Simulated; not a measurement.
# PtS₂: electron bands

Two layers of PtS₂, with a = 3.543 Å in the plane. The bands below were computed with PBEsol and spin–orbit coupling (a plane-wave cutoff of 420 eV and 12 × 12 × 1 k-points). Zero is the top of the valence band.

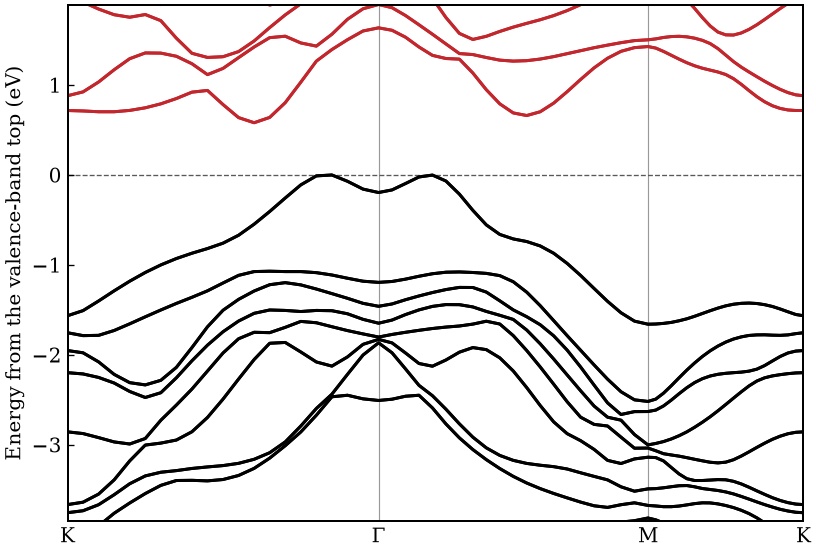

## Read from the plot

1. Where on the path is the highest filled state?
2. Where does the lowest empty state lie?
3. Is the gap on this path direct, and how large is it?

## Answers

1. Between Γ and K (about 15 % of the way from Γ). Another maximum, between Γ and M (about 20 % of the way from Γ), lies only 1 meV lower.
2. Between Γ and K (about 40 % of the way from Γ).
3. Indirect, 0.58 eV; the smallest vertical gap is 1.05 eV.

Gaps from PBEsol tend to fall short of measured ones, often by a third or more.

Measured cost: 90 s on 4 threads of Intel Xeon 6975P-C (Granite Rapids), shared host (SCF and bands, PBEsol, spin-orbit, PtS2, 6 atoms, k-mesh 12×12×1, cutoff 420 eV).
